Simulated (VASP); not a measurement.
# CsPbCl3: band edges, masses and strain, part 7 of 8

The runs below take CsPbCl3 at its given cell and follow the band edges through several levels. The start is a cell from a database of measured crystal structures.

VASP 6.6.1, plane waves and PAW; the level of theory is named at each step.

So far, least gap on mesh and path (eV): step 3 (bands on a dense mesh, PBEsol) 1.81; step 5 (bands with spin-orbit coupling, PBEsol, spin-orbit coupling) 0.743; step 8 (bands on the mesh of the strain series, PBEsol) 1.81; step 10 (bands of the strained cell, strain hydrostatic -0.5 %, PBEsol) 1.74; step 12 (bands of the strained cell, strain hydrostatic 0.5 %, PBEsol) 1.87.

## (14) Bands of the strained cell, strain along x -0.5 %

Level of this step: PBEsol; plane waves and PAW (Cs_sv, Pb_d, Cl) (VASP).

Contents of INCAR:

```
SYSTEM = CsPbCl3
PREC = Accurate
ENCUT = 400
EDIFF = 1E-06
NELM = 100
ISMEAR = 0
SIGMA = 0.02
LREAL = .FALSE.
ALGO = Normal
GGA = PS
NBANDS = 37
LORBIT = 11
LWAVE = .FALSE.
LCHARG = .FALSE.
KPAR = 4
ISIF = 2
```

Contents of POSCAR:

```
CsPbCl3
1.0
    5.5769750000      0.0000000000      0.0000000000
    0.0000000000      5.6050000000      0.0000000000
    0.0000000000      0.0000000000      5.6050000000
Cs Pb Cl
1 1 3
Direct
    0.0000000000      0.0000000000      0.0000000000
    0.5000000000      0.5000000000      0.5000000000
    0.5000000000      0.5000000000      0.0000000000
    0.0000000000      0.5000000000      0.5000000000
    0.5000000000      0.0000000000      0.5000000000
```

Contents of KPOINTS:

```
Automatic mesh
0
Gamma
6 6 6
0 0 0
```

Contents of KPOINTS_OPT:

```
Line mode
16
Line-mode
Reciprocal
  0.00000000   0.00000000   0.00000000 GAMMA
  0.00000000   0.00000000   0.50000000 X

  0.00000000   0.00000000   0.50000000 X
  0.00000000   0.50000000   0.50000000 M

  0.00000000   0.50000000   0.50000000 M
  0.00000000   0.00000000   0.00000000 GAMMA

  0.00000000   0.00000000   0.00000000 GAMMA
  0.50000000   0.00000000   0.00000000 Z

  0.50000000   0.00000000   0.00000000 Z
  0.50000000   0.00000000   0.50000000 R

  0.50000000   0.00000000   0.50000000 R
  0.50000000   0.50000000   0.50000000 A

  0.50000000   0.50000000   0.50000000 A
  0.50000000   0.00000000   0.00000000 Z

  0.00000000   0.00000000   0.50000000 X
  0.50000000   0.00000000   0.50000000 R

  0.00000000   0.50000000   0.50000000 M
  0.50000000   0.50000000   0.50000000 A
```

Potentials, in the order of the species: Cs_sv, Pb_d and Cl (PBE family, release 64).

Launch:

```
$ mpirun -np 4 vasp_std
```

The program printed:

```text
[... set-up lines as in an earlier step ...]
 entering main loop
       N       E                     dE             d eps       ncg     rms          rms(c)
DAV:   1     0.357664399177E+03    0.35766E+03   -0.16316E+04  2960   0.893E+02
DAV:   2     0.242496656198E+02   -0.33341E+03   -0.30845E+03  3387   0.244E+02
DAV:   3    -0.174905361252E+02   -0.41740E+02   -0.41150E+02  3793   0.980E+01
DAV:   4    -0.190112283180E+02   -0.15207E+01   -0.15166E+01  3511   0.227E+01
[...]
DAV:  11    -0.183816452668E+02   -0.35889E-04   -0.95275E-05  3997   0.570E-02    0.120E-02
DAV:  12    -0.183816467543E+02   -0.14875E-05   -0.24831E-05  3734   0.521E-02    0.476E-03
DAV:  13    -0.183816468308E+02   -0.76513E-07   -0.27546E-06  3712   0.133E-02
   1 F= -.18381647E+02 E0= -.18381647E+02  d E =-.515688E-17
 Start KPOINTS_OPT (optional k-point list driver)
k-point batch [1-40\144]
       N       E                     dE             ncg
DAV:   1     0.134855179209E+04   -0.23344E+05     2968
DAV:   2    -0.118472775811E+05   -0.13196E+05     3419
DAV:   3    -0.134834315138E+05   -0.16362E+04     3912
DAV:   4    -0.135419226036E+05   -0.58491E+02     3391
DAV:   5    -0.135442326495E+05   -0.23100E+01     3975
DAV:   6    -0.135443316484E+05   -0.98999E-01     3946
DAV:   7    -0.135443342783E+05   -0.26299E-02     4282
DAV:   8    -0.135443342927E+05   -0.14354E-04     3325
DAV:   9    -0.135443342932E+05   -0.49109E-06     2308
[...]
k-point batch [121-144\144]
       N       E                     dE             ncg
DAV:   1     0.120466481234E+05   -0.22085E+05     1776
DAV:   2     0.424709367324E+04   -0.77996E+04     2030
DAV:   3     0.323571870284E+04   -0.10114E+04     2342
DAV:   4     0.319962735300E+04   -0.36091E+02     2030
DAV:   5     0.319825311839E+04   -0.13742E+01     2420
DAV:   6     0.319819972436E+04   -0.53394E-01     2439
DAV:   7     0.319819893895E+04   -0.78541E-03     2458
DAV:   8     0.319819892274E+04   -0.16208E-04     1981
DAV:   9     0.319819892243E+04   -0.31681E-06     1366
```

Wall time 1.7 min (4 MPI ranks of Intel Xeon 6975P-C (Granite Rapids), shared host); peak memory 1.6 GiB; 6.7 min of CPU time.

Parts of OUTCAR (step 14):

```text
  Total        0.5115580      0.2148289      0.2148289      0.0000000      0.0000000      0.0000000
  in kB        4.6779500      1.9645063      1.9645063      0.0000000      0.0000000      0.0000000
  external PRESSURE =       2.8689875 kB  Pullay stress =       0.0000000 kB

  FREE ENERGIE OF THE ION-ELECTRON SYSTEM (eV)
  ---------------------------------------------------
  free  energy   TOTEN  =       -18.3816468308 eV

  energy  without entropy=      -18.3816468308  energy(sigma->0) =      -18.38164683

[... 2 parts as in an earlier step ...]

[... 2 further parts left out ...]
[key lines of the parts left out:]
E-fermi :   1.8861
```

The electronic bands at the labelled points (eV, zero at the valence-band top; v1 is the highest filled band, c1 the lowest empty one):

```csv
point,v4,v3,v2,v1,c1,c2,c3,c4
Γ,-2.67,-2.57,-2.57,-2.57,3.18,4.16,4.17,5.05
X,-2.78,-2.69,-2.68,-1.73,2.91,4.56,5.09,5.22
M,-2.87,-2.79,-2.25,-0.85,2.39,2.39,4.88,5.28
Γ,-2.67,-2.57,-2.57,-2.57,3.18,4.16,4.17,5.05
Z,-2.79,-2.68,-2.68,-1.69,2.93,4.57,5.12,5.21
R,-2.87,-2.80,-2.25,-0.82,2.38,2.42,4.80,5.28
A,-2.24,-2.24,-2.24,0.00,1.77,1.77,1.81,4.96
Z,-2.79,-2.68,-2.68,-1.69,2.93,4.57,5.12,5.21
jump to X,-2.78,-2.69,-2.68,-1.73,2.91,4.56,5.09,5.22
R,-2.87,-2.80,-2.25,-0.82,2.38,2.42,4.80,5.28
jump to M,-2.87,-2.79,-2.25,-0.85,2.39,2.39,4.88,5.28
A,-2.24,-2.24,-2.24,0.00,1.77,1.77,1.81,4.96
```

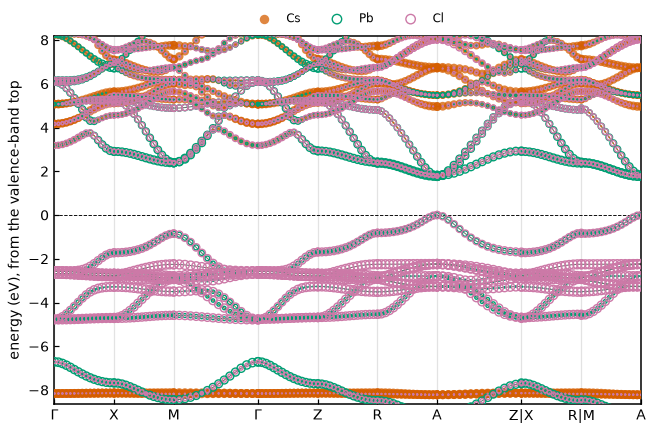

Electronic bands along the path; dots are coloured as in the legend, and their area grows with the weight.

For the least gap on mesh and path, step 8 gave 1.81 eV; this run, with strain along x -0.5 %, gives 1.77 eV.

## (15) Strained cell, atoms relaxed, strain along x 0.5 %

Changes to INCAR since step 14:

```diff
@@ -10,3 +10,3 @@
 GGA = PS
-NBANDS = 37
+NBANDS = 28
 LORBIT = 11
@@ -15,2 +15,5 @@
 KPAR = 4
+IBRION = 2
+NSW = 30
 ISIF = 2
+EDIFFG = -0.003
```

Changes to POSCAR since step 14:

```diff
@@ -2,3 +2,3 @@
 1.0
-    5.5769750000      0.0000000000      0.0000000000
+    5.6330250000      0.0000000000      0.0000000000
     0.0000000000      5.6050000000      0.0000000000
```

KPOINTS is that of step 14.

Launch:

```
$ mpirun -np 4 vasp_std
```

The program printed:

```text
[... set-up lines as in an earlier step ...]
 entering main loop
       N       E                     dE             d eps       ncg     rms          rms(c)
DAV:   1     0.373770661448E+03    0.37377E+03   -0.16997E+04  2240   0.118E+03
DAV:   2     0.228894376294E+02   -0.35088E+03   -0.33922E+03  2796   0.303E+02
DAV:   3    -0.176058383585E+02   -0.40495E+02   -0.40240E+02  2728   0.114E+02
DAV:   4    -0.190390219696E+02   -0.14332E+01   -0.14287E+01  3016   0.282E+01
[...]
DAV:  11    -0.183838869652E+02   -0.74587E-04   -0.15749E-04  3120   0.954E-02    0.992E-03
DAV:  12    -0.183838909924E+02   -0.40272E-05   -0.27615E-05  2988   0.620E-02    0.424E-03
DAV:  13    -0.183838909400E+02    0.52425E-07   -0.21265E-06  2544   0.141E-02
   1 F= -.18383891E+02 E0= -.18383891E+02  d E =-.183839E+02
[...]
reached required accuracy - stopping structural energy minimisation
```

It took 33 s on 4 MPI ranks; peak memory 1.3 GiB; 2.1 min of CPU time.

Parts of OUTCAR (step 15):

```text
  Total       -0.1584327      0.1229996      0.1229996      0.0000000      0.0000000      0.0000000
  in kB       -1.4343745      1.1135798      1.1135798      0.0000000      0.0000000      0.0000000
  external PRESSURE =       0.2642617 kB  Pullay stress =       0.0000000 kB

 POSITION                                       TOTAL-FORCE (eV/Angst)
 -----------------------------------------------------------------------------------
      0.00000      0.00000      0.00000         0.000000      0.000000      0.000000
      2.81651      2.80250      2.80250         0.000000      0.000000      0.000000
      2.81651      2.80250      0.00000         0.000000      0.000000      0.000000
      0.00000      2.80250      2.80250         0.000000      0.000000      0.000000
      2.81651      0.00000      2.80250         0.000000      0.000000      0.000000
 -----------------------------------------------------------------------------------
    total drift:                                0.000000      0.000000     -0.000000

  FREE ENERGIE OF THE ION-ELECTRON SYSTEM (eV)
  ---------------------------------------------------
  free  energy   TOTEN  =       -18.3838909400 eV

  energy  without entropy=      -18.3838909400  energy(sigma->0) =      -18.38389094

[... 2 parts as in an earlier step ...]

[... 2 further parts left out ...]
[key lines of the parts left out:]
E-fermi :   1.8242
```

The forces vanish from the start, and no atom moves.

## (16) Bands of the strained cell, strain along x 0.5 %

Changes to INCAR since step 15:

```diff
@@ -10,3 +10,3 @@
 GGA = PS
-NBANDS = 28
+NBANDS = 37
 LORBIT = 11
@@ -15,5 +15,2 @@
 KPAR = 4
-IBRION = 2
-NSW = 30
 ISIF = 2
-EDIFFG = -0.003
```

POSCAR is that of step 15.

KPOINTS is that of step 15.

KPOINTS_OPT is that of step 14.

Launch:

```
$ mpirun -np 4 vasp_std
```

The program printed:

```text
[... set-up lines as in an earlier step ...]
 entering main loop
       N       E                     dE             d eps       ncg     rms          rms(c)
DAV:   1     0.355937969931E+03    0.35594E+03   -0.16340E+04  2960   0.889E+02
DAV:   2     0.236585673290E+02   -0.33228E+03   -0.30846E+03  3393   0.244E+02
DAV:   3    -0.175134305535E+02   -0.41172E+02   -0.40590E+02  3873   0.971E+01
DAV:   4    -0.190275213647E+02   -0.15141E+01   -0.15097E+01  3484   0.227E+01
[...]
DAV:  11    -0.183838892924E+02   -0.36103E-04   -0.96004E-05  3925   0.566E-02    0.124E-02
DAV:  12    -0.183838906810E+02   -0.13886E-05   -0.25071E-05  3721   0.518E-02    0.459E-03
DAV:  13    -0.183838908452E+02   -0.16414E-06   -0.26896E-06  3722   0.121E-02
   1 F= -.18383891E+02 E0= -.18383891E+02  d E =-.378772E-15
 Start KPOINTS_OPT (optional k-point list driver)
k-point batch [1-40\144]
       N       E                     dE             ncg
DAV:   1     0.125597590356E+04   -0.22914E+05     2960
DAV:   2    -0.119500428474E+05   -0.13206E+05     3390
DAV:   3    -0.135916277961E+05   -0.16416E+04     3920
DAV:   4    -0.136488503394E+05   -0.57223E+02     3397
DAV:   5    -0.136510804535E+05   -0.22301E+01     3971
DAV:   6    -0.136511715816E+05   -0.91128E-01     3922
DAV:   7    -0.136511738051E+05   -0.22235E-02     4265
DAV:   8    -0.136511738350E+05   -0.29883E-04     3261
DAV:   9    -0.136511738356E+05   -0.59764E-06     2306
[...]
k-point batch [121-144\144]
       N       E                     dE             ncg
DAV:   1     0.123942474916E+05   -0.22379E+05     1776
DAV:   2     0.454514270151E+04   -0.78491E+04     2031
DAV:   3     0.353711326213E+04   -0.10080E+04     2283
DAV:   4     0.350147806321E+04   -0.35635E+02     2052
DAV:   5     0.350011573227E+04   -0.13623E+01     2362
DAV:   6     0.350006194608E+04   -0.53786E-01     2384
DAV:   7     0.350006064076E+04   -0.13053E-02     2443
DAV:   8     0.350006062462E+04   -0.16140E-04     2049
DAV:   9     0.350006062432E+04   -0.29782E-06     1384
```

It took 1.8 min on 4 MPI ranks; peak memory 1.6 GiB.

OUTCAR, selected parts (step 16):

```text
  Total       -0.1566857      0.1247038      0.1247038      0.0000000      0.0000000      0.0000000
  in kB       -1.4185576      1.1290092      1.1290092      0.0000000      0.0000000      0.0000000
  external PRESSURE =       0.2798203 kB  Pullay stress =       0.0000000 kB

  FREE ENERGIE OF THE ION-ELECTRON SYSTEM (eV)
  ---------------------------------------------------
  free  energy   TOTEN  =       -18.3838908452 eV

  energy  without entropy=      -18.3838908452  energy(sigma->0) =      -18.38389085

[... 3 parts as in an earlier step ...]

[... 1 further part left out ...]
[key lines of the parts left out:]
E-fermi :   1.7490
```

The run ends at a pressure of 0.03 GPa.

## (17) Deformation of the gap

This step: gap under strain, PBEsol; plane waves and PAW (VASP 6.6.1).

The slopes are differences of the gaps above.

Derived from the runs above.

Linear strain along the axis, or along all three; slopes differ where strain splits an edge or moves it to another point. Gap under strain:

```csv
strain,gap at -0.5 % (eV),gap unstrained (eV),gap at +0.5 % (eV),slope under compression (eV per unit strain),slope under tension (eV per unit strain)
hydrostatic,1.739,1.808,1.874,13.84,13.18
along x,1.772,1.808,1.805,7.18,-0.56
```

## (18) Orbitals for bands with HSE06

This step: PBE; plane waves and PAW (Cs_sv, Pb_d, Cl) (VASP 6.6.1).

The hybrid starts from PBE orbitals, which saves many expensive cycles.

Contents of INCAR:

```
SYSTEM = CsPbCl3
PREC = Accurate
ENCUT = 400
EDIFF = 1E-05
NELM = 100
ISMEAR = 0
SIGMA = 0.02
LREAL = .FALSE.
ALGO = Normal
GGA = PE
NBANDS = 28
LORBIT = 11
LWAVE = .TRUE.
LCHARG = .FALSE.
KPAR = 4
```

Changes to POSCAR since step 16:

```diff
@@ -2,3 +2,3 @@
 1.0
-    5.6330250000      0.0000000000      0.0000000000
+    5.6050000000      0.0000000000      0.0000000000
     0.0000000000      5.6050000000      0.0000000000
```

Contents of KPOINTS:

```
Automatic mesh
0
Gamma
4 4 4
0 0 0
```

Launch:

```
$ mpirun -np 4 vasp_std
```

The program printed:

```text
[banner, memory and clock lines left out]
running    4 mpi-ranks, on    1 nodes
 distrk:  each k-point on    1 cores,    4 groups
 distr:  one band on    1 cores,    1 groups

 POSCAR found type information on POSCAR CsPbCl
 POSCAR found :  3 types and       5 ions
 LDA part: xc-table for (Slater+PW92), standard interpolation
 POSCAR, INCAR and KPOINTS ok, starting setup
 FFT: planning ... GRIDC
 FFT: planning ... GRID_SOFT
 FFT: planning ... GRID
 WAVECAR not read
 entering main loop
       N       E                     dE             d eps       ncg     rms          rms(c)
DAV:   1     0.380012649103E+03    0.38001E+03   -0.17134E+04   560   0.118E+03
DAV:   2     0.246655462343E+02   -0.35535E+03   -0.34414E+03   700   0.307E+02
DAV:   3    -0.166628167299E+02   -0.41328E+02   -0.40982E+02   668   0.114E+02
DAV:   4    -0.182970692347E+02   -0.16343E+01   -0.16310E+01   784   0.291E+01
DAV:   5    -0.183322596697E+02   -0.35190E-01   -0.35184E-01   732   0.347E+00    0.536E+00
DAV:   6    -0.175034535048E+02    0.82881E+00   -0.16335E+00   776   0.129E+01    0.350E+00
DAV:   7    -0.174641128436E+02    0.39341E-01   -0.62703E-01   828   0.467E+00    0.188E+00
DAV:   8    -0.174786041013E+02   -0.14491E-01   -0.77968E-02   800   0.236E+00    0.258E-01
DAV:   9    -0.174771630034E+02    0.14411E-02   -0.17337E-02   836   0.107E+00    0.128E-01
DAV:  10    -0.174776791888E+02   -0.51619E-03   -0.18351E-03   672   0.256E-01    0.508E-02
DAV:  11    -0.174777619023E+02   -0.82714E-04   -0.17522E-04   748   0.110E-01    0.138E-02
DAV:  12    -0.174777648320E+02   -0.29297E-05   -0.29752E-05   684   0.688E-02
   1 F= -.17477765E+02 E0= -.17477765E+02  d E =-.351318E-11
 writing wavefunctions
```

The job ended after 11 s (4 MPI ranks; peak memory 0.99 GiB; 42 s of CPU time).

OUTCAR, selected parts (step 18):

```text
   k-points           NKPTS =     10   k-points in BZ     NKDIM =     10   number of bands    NBANDS=     28

   NELECT =      44.0000    total number of electrons

 E-fermi :   1.8915

 k-point     1 :       0.0000    0.0000    0.0000
  band No.  band energies     occupation
    ...
     18      -0.8374      2.00000
     19      -0.8374      2.00000
     20      -0.7308      2.00000
     21      -0.7308      2.00000
     22      -0.7308      2.00000
     23       5.1471      0.00000
     24       6.0867      0.00000
     25       6.0867      0.00000
     26       7.0053      0.00000
     27       7.0053      0.00000
    ...

  Total        1.9626147      1.9626147      1.9626147     -0.0000000     -0.0000000      0.0000000
  in kB       17.8574227     17.8574227     17.8574227     -0.0000000     -0.0000000      0.0000000
  external PRESSURE =      17.8574227 kB  Pullay stress =       0.0000000 kB

  FREE ENERGIE OF THE ION-ELECTRON SYSTEM (eV)
  ---------------------------------------------------
  free  energy   TOTEN  =       -17.4777648320 eV

  energy  without entropy=      -17.4777648320  energy(sigma->0) =      -17.47776483

[... 7 parts as in an earlier step ...]

[... 10 further parts left out ...]
```

This step gave:

```
SCF cycles                     : 12
bands                          : 28
irreducible k-points           : 10
symmetry operations            : 48
free energy (TOTEN)            : -17.48 eV
Fermi energy                   : 1.891 eV
pressure                       : 1.786 GPa
gap on the k-mesh              : 1.937 eV
least direct gap on the k-mesh : 1.937 eV
```

At this level the gap is 1.94 eV on the k-mesh of the self-consistent run, which can miss the band edges.

(Part 7 of 8 ends here.)

[Lines on the potential files, build, host, timing and source positions are cut from VASP's logs without a mark.]

[Logs are printed without paths, hosts, clocks, repeated set-up lines and the standing remarks that a program may print on its own settings, such as how far it seeks lower states.]

[Hosts, paths, dates, database ids (printed as entryN), source tags and the programs' standing remarks are cut or masked in the printed files.]

[In band tables of VASP the shares of atoms and orbitals are scaled to a sum of 1 inside the atoms' spheres.]
